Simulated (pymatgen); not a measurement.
# SrMoO₃: X-ray and neutron lines compared

SrMoO₃ in the cubic space group Pm3̄m, with a = 4.081 Å (computed by DFT). The two patterns below are simulations from the same structure, for X-rays of 0.4959 Å and neutrons of 2.52 Å (without magnetic scattering). The axis d doesn’t depend on the wavelength, so lines of the same planes stand at the same place.

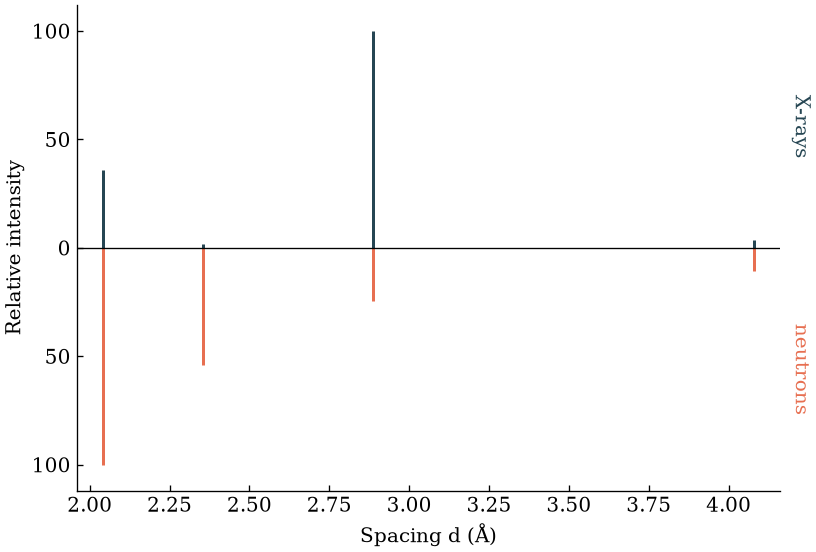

In the range that both cover, (110) (d = 2.885 Å) is the strongest line with X-rays and (200) (d = 2.040 Å) with neutrons. (200) goes from 36 % with X-rays to 100 % with neutrons. (110) goes from 100 % with X-rays to 24 % with neutrons. X-rays scatter from electrons, so Mo with 42 of them outweighs O with 8, and the atoms' scattering falls off towards small d. Neutrons scatter from nuclei, without such a fall-off, and with scattering lengths that have nothing to do with the number of electrons: 6.7 fm for Mo, 7.0 fm for Sr and 5.8 fm for O. The X-ray pattern was computed with B factors of 0.5 to 0.7 Å², the neutron pattern with B factors of 0.5 to 0.8 Å². Both patterns are scaled to their strongest line in the range shown; lines under about 2 % are missing.

Wall times of the underlying runs (pymatgen, SrMoO3), all on 1 thread of Arm Neoverse N1, shared host:

| run | wall time |
| --- | --- |
| X-ray powder pattern | 2.2 s |
| neutron powder pattern | 2.2 s |
